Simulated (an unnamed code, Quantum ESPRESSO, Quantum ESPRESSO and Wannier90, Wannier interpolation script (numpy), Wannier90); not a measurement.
# Spin Hall response of TaSe2

How well does TaSe2 turn a charge current into a spin current?

Calculated with Quantum ESPRESSO and Wannier90; PBE, plane waves, spinors with spin–orbit coupling; Wannier interpolation.

**1. Starting point**

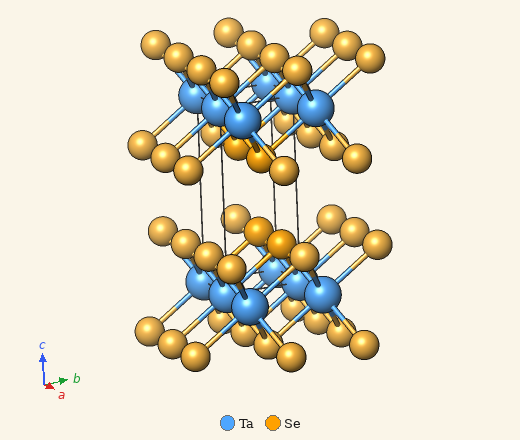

Start, viewed slightly off an axis; tantalum blue, selenium orange. 2×1×1 cells are drawn. Some periodic images of atoms are drawn too.

As a file:

```cif
data_structure
_symmetry_space_group_name_H-M 'P-3m1'
_symmetry_Int_Tables_number 164
_cell_length_a 3.5098
_cell_length_b 3.5098
_cell_length_c 6.5996
_cell_angle_alpha 90.000
_cell_angle_beta 90.000
_cell_angle_gamma 120.000
_cell_volume 70.41
loop_
_atom_site_label
_atom_site_type_symbol
_atom_site_symmetry_multiplicity
_atom_site_Wyckoff_symbol
_atom_site_fract_x
_atom_site_fract_y
_atom_site_fract_z
_atom_site_occupancy
Ta1 Ta 1 a 0.00000 0.00000 0.00000 1
Se1 Se 2 d 0.66667 0.33333 0.75339 1
```

The cell is taken from the Materials Project. The cell comes from a database of computed structures and need not be a phase that has been made.

**2. Self-consistent run**

Without spin–orbit coupling the spin Hall conductivity of a non-magnetic crystal vanishes, so the run uses two-component states. It also sets the energy scale for the windows of the Wannier step.

scf.in reads:

```
&control
  calculation = 'scf', prefix = 'w', outdir = './tmp', pseudo_dir = './pseudo'
/
&system
  ibrav = 0, nat = 3, ntyp = 2
  ecutwfc = 58
  occupations = 'smearing', smearing = 'fd', degauss = 0.003675
  nbnd = 59
  noncolin = .true., lspinorb = .true.
/
&electrons
  conv_thr = 1e-09, mixing_beta = 0.4, mixing_mode = 'plain', electron_maxstep = 100
/
CELL_PARAMETERS angstrom
 3.50984768 0.00000000 0.00000000
 -1.75492384 3.03961725 0.00000000
 0.00000000 0.00000000 6.59959885
ATOMIC_SPECIES
 Ta 1.0 Ta.upf
 Se 1.0 Se.upf
ATOMIC_POSITIONS crystal
 Ta 0.00000000 0.00000000 0.00000000
 Se 0.66666667 0.33333333 0.75339273
 Se 0.33333333 0.66666667 0.24660727
K_POINTS automatic
 9 9 4 0 0 0
```

The run is started by

```sh
> OMP_NUM_THREADS=1 mpirun -n 4 pw.x -nk 4 -in scf.in > scf.out
```

Output:

```text
[excerpt: banner, timings and solver notes left out]
Program PWSCF v.7.5 starts
     bravais-lattice index     =            0
     lattice parameter (alat)  =       6.6327  a.u.
     unit-cell volume          =     475.1397 (a.u.)^3
     number of atoms/cell      =            3
     number of atomic types    =            2
     number of electrons       =        45.00
     number of Kohn-Sham states=           59
     kinetic-energy cutoff     =      58.0000  Ry
     charge density cutoff     =     232.0000  Ry
     scf convergence threshold =      1.0E-09
     mixing beta               =       0.4000
     number of iterations used =            8  plain     mixing
     Exchange-correlation= PBE
                           (   1   4   3   4   0   0   0)
     Non magnetic calculation with spin-orbit
     celldm(1)=   6.632651  celldm(2)=   0.000000  celldm(3)=   0.000000
     celldm(4)=   0.000000  celldm(5)=   0.000000  celldm(6)=   0.000000
     crystal axes: (cart. coord. in units of alat)
               a(1) = (   1.000000   0.000000   0.000000 )
               a(2) = (  -0.500000   0.866025   0.000000 )
               a(3) = (   0.000000   0.000000   1.880309 )
     reciprocal axes: (cart. coord. in units 2 pi/alat)
               b(1) = (  1.000000  0.577350 -0.000000 )
               b(2) = (  0.000000  1.154701  0.000000 )
               b(3) = (  0.000000 -0.000000  0.531827 )
     PseudoPot. # 1 for Ta read from file:
     ./pseudo/Ta.upf
     Pseudo is Norm-conserving + core correction, Zval = 13.0
     Generated using ONCVPSP code by D. R. Hamann
     PseudoPot. # 2 for Se read from file:
     ./pseudo/Se.upf
     Pseudo is Norm-conserving + core correction, Zval = 16.0
     Generated using ONCVPSP code by D. R. Hamann
     atomic species   valence    mass     pseudopotential
     Ta               13.00     1.00000     Ta( 1.00)
     Se               16.00     1.00000     Se( 1.00)
     12 Sym. Ops., with inversion, found
   Cartesian axes
     site n.     atom                  positions (alat units)
         1        Ta     tau(   1) = (   0.0000000   0.0000000   0.0000000  )
         2        Se     tau(   2) = (   0.5000000   0.2886751   1.4166113  )
         3        Se     tau(   3) = (  -0.0000000   0.5773503   0.4636979  )
     number of k points=    43  Fermi-Dirac smearing, width (Ry)=  0.0037
                       cart. coord. in units 2pi/alat
        k(    1) = (   0.0000000   0.0000000   0.0000000), wk =   0.0030864
[... cut ...]
     6.1650   6.1650   6.3192   6.3192   7.0217   7.0217   7.9477   7.9477
     8.5342   8.5342   9.0780   9.0780  11.2506  11.2506  11.9959  11.9959
    13.1453  13.1453  14.5340  14.5340  15.4001  15.4001  17.8337  17.8337
    18.1469  18.1469  19.3297
          k =-0.1111 0.4491-0.1330 (  3550 PWs)   bands (ev):
   -57.5927 -57.5927 -37.5520 -37.5520 -37.5469 -37.5469 -37.5331 -37.5331
   -37.5298 -37.5298 -36.6652 -36.6652 -36.6606 -36.6606 -36.6519 -36.6519
   -36.6423 -36.6423 -36.6337 -36.6337 -36.6297 -36.6297 -30.4857 -30.4857
   -21.8733 -21.8733 -21.7354 -21.7354  -2.1611  -2.1611  -1.9676  -1.9676
     5.3592   5.3592   6.3492   6.3492   7.2929   7.2929   7.4995   7.4995
     8.2320   8.2320   8.6095   8.6095  11.0740  11.0740  12.5182  12.5182
    13.4491  13.4491  14.7071  14.7071  16.3116  16.3116  16.5070  16.5070
    17.3151  17.3151  18.8448
          k =-0.2222 0.5132-0.1330 (  3549 PWs)   bands (ev):
   -57.5918 -57.5918 -37.5521 -37.5521 -37.5486 -37.5486 -37.5335 -37.5335
   -37.5275 -37.5275 -36.6653 -36.6653 -36.6583 -36.6583 -36.6527 -36.6527
   -36.6440 -36.6440 -36.6361 -36.6361 -36.6278 -36.6278 -30.4903 -30.4903
   -21.8863 -21.8863 -21.7451 -21.7451  -1.9567  -1.9567  -1.8124  -1.8124
     5.4050   5.4050   6.2566   6.2566   7.0137   7.0137   7.4784   7.4784
     7.6607   7.6607   8.2219   8.2219  11.7551  11.7551  12.4738  12.4738
    13.3096  13.3096  14.4674  14.4674  15.9049  15.9049  16.7077  16.7077
    17.7892  17.7892  19.2778
     the Fermi energy is    11.0778 ev
!    total energy              =    -615.16479375 Ry
     estimated scf accuracy    <          3.4E-10 Ry
     smearing contrib. (-TS)   =      -0.00129495 Ry
     internal energy E=F+TS    =    -615.16349880 Ry
     The total energy is F=E-TS. E is the sum of the following terms:
     one-electron contribution =    -334.70630931 Ry
     hartree contribution      =     177.97829468 Ry
     xc contribution           =    -126.33281591 Ry
     ewald contribution        =    -332.10266826 Ry
     convergence has been achieved in  10 iterations
     XML data file, charge density, pseudopotentials, collected wavefunctions
     Called by init_run:
     Called by electrons:
     Called by c_bands:
     Called by *egterg:
     Called by h_psi:
                                        0.00s GPU  (     561 calls)
     General routines
     Parallel routines
=------------------------------------------------------------------------------=
   JOB DONE.
=------------------------------------------------------------------------------=
=------------------------------------------------------------------------------=
   JOB DONE.
=------------------------------------------------------------------------------=
```

Run time: 80 s. Hardware: 4 MPI ranks of Arm Neoverse V2, shared host; 5.3 min of CPU time.

Numbers from this step:

```
Fermi energy : 11.08 eV
```

The run, held to time reversal, converged; its Fermi energy lies at 11.08 eV on this program's zero.

**3. Reference path**

A path that lies mostly off the mesh serves as the test of the interpolation.

bands.in reads:

```
&control
  calculation = 'bands', prefix = 'w', outdir = './tmp', pseudo_dir = './pseudo', verbosity = 'low'
/
&system
  ibrav = 0, nat = 3, ntyp = 2
  ecutwfc = 58
  occupations = 'smearing', smearing = 'fd', degauss = 0.003675
  nbnd = 59
  noncolin = .true., lspinorb = .true.
/
&electrons
  conv_thr = 1e-09, mixing_beta = 0.4, mixing_mode = 'plain', electron_maxstep = 100, diago_full_acc = .true.
/
CELL_PARAMETERS angstrom
 3.50984768 0.00000000 0.00000000
 -1.75492384 3.03961725 0.00000000
 0.00000000 0.00000000 6.59959885
ATOMIC_SPECIES
 Ta 1.0 Ta.upf
 Se 1.0 Se.upf
ATOMIC_POSITIONS crystal
 Ta 0.00000000 0.00000000 0.00000000
 Se 0.66666667 0.33333333 0.75339273
 Se 0.33333333 0.66666667 0.24660727
K_POINTS crystal_b
6
 0.00000000 0.00000000 0.00000000 10
 0.50000000 -0.00000000 0.00000000 10
 0.33333333 0.33333333 0.00000000 10
 0.00000000 0.00000000 0.00000000 10
 0.00000000 0.00000000 0.50000000 10
 0.50000000 -0.00000000 0.50000000 10
```

The run is started by

```sh
> OMP_NUM_THREADS=1 mpirun -n 4 pw.x -nk 4 -in bands.in > bands.out
```

Output:

```text
[excerpt: banner, timings and solver notes left out]
[banner, memory and clock lines left out]
     bravais-lattice index     =            0
     lattice parameter (alat)  =       6.6327  a.u.
     unit-cell volume          =     475.1397 (a.u.)^3
     number of atoms/cell      =            3
     number of atomic types    =            2
     number of electrons       =        45.00
     number of Kohn-Sham states=           59
     kinetic-energy cutoff     =      58.0000  Ry
     charge density cutoff     =     232.0000  Ry
     Exchange-correlation= PBE
[...]
-37.5347 -37.5347 -36.6727 -36.6727 -36.6638 -36.6638 -36.6463 -36.6463
   -36.6442 -36.6442 -36.6366 -36.6366 -36.6341 -36.6341 -30.4886 -30.4886
   -21.8908 -21.8908 -21.7303 -21.7303  -2.2087  -2.2087  -1.6843  -1.6843
     4.6930   4.6930   6.2016   6.2016   7.1158   7.1158   7.6700   7.6700
     8.8054   8.8054   9.6335   9.6335   9.9381   9.9381  13.1218  13.1218
    13.7266  13.7266  15.2031  15.2031  15.2404  15.2404  15.4394  15.4394
    16.7221  16.7221  17.4667
     XML data file, pseudopotentials, collected wavefunctions
                                        0.00s GPU  (     682 calls)
                                        0.00s GPU  (     682 calls)
```

Run time: 74 s. Hardware: 4 MPI ranks.

**4. Non-self-consistent run**

This interface needs every point of a uniform mesh, without symmetry, and many empty states for the outer window.

nscf.in reads:

```
&control
  calculation = 'nscf', prefix = 'w', outdir = './tmp', pseudo_dir = './pseudo', verbosity = 'low'
/
&system
  ibrav = 0, nat = 3, ntyp = 2
  ecutwfc = 58
  occupations = 'smearing', smearing = 'fd', degauss = 0.003675
  nbnd = 72
  noncolin = .true., lspinorb = .true.
  nosym = .true., noinv = .true.
/
&electrons
  conv_thr = 1e-09, mixing_beta = 0.4, mixing_mode = 'plain', electron_maxstep = 100, diago_full_acc = .true.
/
CELL_PARAMETERS angstrom
 3.50984768 0.00000000 0.00000000
 -1.75492384 3.03961725 0.00000000
 0.00000000 0.00000000 6.59959885
ATOMIC_SPECIES
 Ta 1.0 Ta.upf
 Se 1.0 Se.upf
ATOMIC_POSITIONS crystal
 Ta 0.00000000 0.00000000 0.00000000
 Se 0.66666667 0.33333333 0.75339273
 Se 0.33333333 0.66666667 0.24660727
K_POINTS crystal
75
 0.0000000000 0.0000000000 0.0000000000 0.01333333
 0.0000000000 0.0000000000 0.3333333333 0.01333333
 0.0000000000 0.0000000000 0.6666666667 0.01333333
 ... (the rest of the uniform mesh)
```

The run is started by

```sh
> OMP_NUM_THREADS=1 mpirun -n 4 pw.x -nk 4 -in nscf.in > nscf.out
```

Output:

```text
[excerpt: banner, timings and solver notes left out]
[banner, memory and clock lines left out]
     bravais-lattice index     =            0
     lattice parameter (alat)  =       6.6327  a.u.
     unit-cell volume          =     475.1397 (a.u.)^3
     number of atoms/cell      =            3
     number of atomic types    =            2
     number of electrons       =        45.00
     number of Kohn-Sham states=           72
     kinetic-energy cutoff     =      58.0000  Ry
     charge density cutoff     =     232.0000  Ry
[...]
6.0100   6.0100   6.1314   6.1314   7.1808   7.1808   7.7926   7.7926
     7.9457   7.9457   8.9255   8.9255  11.4999  11.4999  11.9887  11.9887
    13.4593  13.4593  14.2001  14.2001  15.4449  15.4449  17.3607  17.3607
    18.4790  18.4790  19.2741  19.2741  19.7151  19.7151  20.9214  20.9214
    21.3532  21.3532  22.3787  22.3787  22.9434  22.9434  23.8424  23.8424
     the Fermi energy is    11.1394 ev
     (compare with:    11.0778 eV, computed in scf)
     XML data file, pseudopotentials, collected wavefunctions
                                        0.00s GPU  (     962 calls)
                                        0.00s GPU  (     962 calls)
```

Wall time 2.5 min (4 MPI ranks); 10 min of CPU time.

**5. Overlaps, projections and spin matrices**

Overlaps between neighbouring points give spreads and the position operator; the spin matrices serve the spin current.

pw2wan.in reads:

```
&inputpp
  outdir = './tmp', prefix = 'w', seedname = 'w'
  write_mmn = .true., write_amn = .true., write_spn = .true., spn_formatted = .true.
/
```

The run is started by

```sh
> OMP_NUM_THREADS=1 mpirun -n 4 pw2wannier90.x -in pw2wan.in > pw2wannier90.out
```

Output:

```text
[excerpt: banner, timings and solver notes left out]
[banner, memory and clock lines left out]
     Reading nscf_save data
     ./tmp/w.save/
     IMPORTANT: XC functional enforced from input :
     Exchange-correlation= PBE
                           (   1   4   3   4   0   0   0)
     Any further DFT definition will be discarded
     Please, verify this is what you really want
     Reading collected, re-writing distributed wavefunctions
      Spin CASE ( non-collinear )
  Wannier mode is: standalone
  -----------------
  *** Reading nnkp
  -----------------
[...]
0.000000    0.000000    0.000000  2  1  1    1.000000
[... cut ...]
  *** Compute  A projections
  Number of local k points =       75
  AMN calculated
  ---------------
  *** Compute  M
  ---------------
  Number of local k points =       75
  MMN calculated
  ------------------
  *** Compute  Spin
  ------------------
  Number of local k points =       75
  SPIN calculated
  *** Orbital terms are not computed
  *** SHC terms are not computed
  ----------------
  *** Write bands
  ----------------
  *** Plot info is not printed
  *** Parity info is not printed
  ------------
  *** Stop pp
  ------------
     Internal routines:
     Internal routines:
```

Run time: 25 s. Hardware: 4 MPI ranks.

**6. Wannier90**

The subspace is chosen for smoothness across the zone with the frozen states kept; with no localisation steps the functions are the projections of the trial orbitals on that subspace.

w.win reads:

```
num_wann = 28
num_bands = 44
exclude_bands = 1-28
dis_win_max = 23.23
dis_froz_max = 14.08
dis_num_iter = 100
dis_conv_tol = 1e-7
dis_mix_ratio = 0.8
num_iter = 0
conv_tol = 1e-6
conv_window = 4
num_print_cycles = 50
guiding_centres = true
spinors = true
spn_formatted = true
write_u_matrices = true
begin projections
f=0.000000,0.000000,0.000000:s;d
f=0.666667,0.333333,0.753393:s;p
f=0.333333,0.666667,0.246607:s;p
end projections
begin unit_cell_cart
ang
 3.50984768 0.00000000 0.00000000
 -1.75492384 3.03961725 0.00000000
 0.00000000 0.00000000 6.59959885
end unit_cell_cart
begin atoms_frac
Ta 0.00000000 0.00000000 0.00000000
Se 0.66666667 0.33333333 0.75339273
Se 0.33333333 0.66666667 0.24660727
end atoms_frac
mp_grid = 5 5 3
begin kpoints
 0.0000000000 0.0000000000 0.0000000000
 0.0000000000 0.0000000000 0.3333333333
 0.0000000000 0.0000000000 0.6666666667
 ... (the rest of the uniform mesh)
end kpoints
```

The run is started by

```sh
> OMP_NUM_THREADS=1 mpirun -n 4 wannier90.x w > wannier90.out
```

Output:

```text
[excerpt: banners, tables of k-points and intermediate centres left out]
                                    SYSTEM
                                    ------
                              Lattice Vectors (Ang)
                    a_1     3.509848   0.000000   0.000000
                    a_2    -1.754924   3.039617   0.000000
                    a_3     0.000000   0.000000   6.599599
                   Unit Cell Volume:      70.40844  (Ang^3)
                        Reciprocal-Space Vectors (Ang^-1)
                    b_1     1.790159   1.033549  -0.000000
                    b_2     0.000000   2.067098   0.000000
                    b_3     0.000000  -0.000000   0.952056
 *----------------------------------------------------------------------------*
 |   Site       Fractional Coordinate          Cartesian Coordinate (Ang)     |
 +----------------------------------------------------------------------------+
 | ta   1   0.00000   0.00000   0.00000   |    0.00000   0.00000   0.00000    |
 | se   1   0.66667   0.33333   0.75339   |    1.75492   1.01321   4.97209    |
 | se   2   0.33333   0.66667   0.24661   |   -0.00000   2.02641   1.62751    |
 *----------------------------------------------------------------------------*
                                ------------
                                K-POINT GRID
                                ------------
             Grid size =  5 x  5 x  3      Total points =   75
 *---------------------------------- MAIN ------------------------------------*
 |  Number of Wannier Functions               :                28             |
 |  Number of Objective Wannier Functions     :                28             |
[... cut ...]
 | Iter  Delta Spread     RMS Gradient      Spread (Ang^2)  |<-- CONV
 +--------------------------------------------------------------------+<-- CONV
 Initial State
      0     0.517E+02     0.0000000000       51.7319378317  <-- CONV
 Final State
  WF centre and spread    1  (  0.000000, -0.000000,  0.000000 )     3.54313882
  WF centre and spread    2  (  0.000000, -0.000000,  0.000000 )     3.54313883
  WF centre and spread    3  (  0.000000,  0.000000,  0.000000 )     1.92591258
  WF centre and spread    4  ( -0.000000,  0.000000,  0.000000 )     1.92591258
  WF centre and spread    5  ( -0.000000,  0.000000,  0.000000 )     1.63000058
  WF centre and spread    6  ( -0.000000,  0.000000,  0.000000 )     1.63000058
  WF centre and spread    7  (  0.000000, -0.000000, -0.000000 )     1.62999703
  WF centre and spread    8  ( -0.000000, -0.000000,  0.000000 )     1.62999703
  WF centre and spread    9  ( -0.000000, -0.000000, -0.000000 )     1.80052291
  WF centre and spread   10  (  0.000000,  0.000000, -0.000000 )     1.80052291
  WF centre and spread   11  (  0.000000, -0.000000, -0.000000 )     1.80052134
  WF centre and spread   12  (  0.000000, -0.000000, -0.000000 )     1.80052133
  WF centre and spread   13  (  1.754940,  1.013196,  4.991654 )     1.14827825
  WF centre and spread   14  (  1.754940,  1.013196,  4.991654 )     1.14827825
  WF centre and spread   15  (  1.754924,  1.013205,  4.943443 )     1.94427627
  WF centre and spread   16  (  1.754924,  1.013205,  4.943443 )     1.94427627
  WF centre and spread   17  (  1.754908,  1.026032,  4.965517 )     1.83768799
  WF centre and spread   18  (  1.754908,  1.026032,  4.965517 )     1.83768799
  WF centre and spread   19  (  1.754924,  1.000003,  4.965517 )     1.83769532
  WF centre and spread   20  (  1.754924,  1.000003,  4.965517 )     1.83769532
  WF centre and spread   21  ( -0.000016,  2.026421,  1.607945 )     1.14827825
  WF centre and spread   22  ( -0.000016,  2.026421,  1.607945 )     1.14827825
  WF centre and spread   23  ( -0.000001,  2.026412,  1.656156 )     1.94427626
  WF centre and spread   24  ( -0.000001,  2.026412,  1.656156 )     1.94427625
  WF centre and spread   25  (  0.000016,  2.013585,  1.634082 )     1.83768797
  WF centre and spread   26  (  0.000016,  2.013585,  1.634082 )     1.83768798
  WF centre and spread   27  ( -0.000000,  2.039614,  1.634081 )     1.83769532
  WF centre and spread   28  ( -0.000000,  2.039614,  1.634081 )     1.83769531
  Sum of centres and spreads ( 14.039391, 24.316938, 52.796791 )    51.73193776
         Spreads (Ang^2)       Omega I      =    40.576230815
        ================       Omega D      =     0.028509678
                               Omega OD     =    11.127197339
    Final Spread (Ang^2)       Omega Total  =    51.731937832
 Writing checkpoint file w.chk... done
 *---------------------------------------------------------------------------*
 |                               PLOTTING                                    |
 *---------------------------------------------------------------------------*
 All done: wannier90 exiting
```

Read from the output:

| Property | Result |
| --- | --- |
| gauge-invariant spread | 40.58 Å² |
| diagonal spread | 0.02851 Å² |
| off-diagonal spread | 11.13 Å² |
| total spread | 51.73 Å² |

[end of part 1 of 2]

[Logs and program files are shortened in this print: banners, set-up blocks, solver, clock and traceback lines can be left out without a mark of their own.]

[Logs are printed without paths, hosts, clocks, repeated set-up lines and the standing remarks that a program may print on its own settings, such as how far it seeks lower states.]

[Hosts, paths, dates, database ids (printed as entryN), source tags and the programs' standing remarks are cut or masked in the printed files.]

[Where a cell is said to come from a database of computed structures, the database is the Materials Project.]

[Lattice constants of own cells that a recipe calls measured were typed without a cited source.]
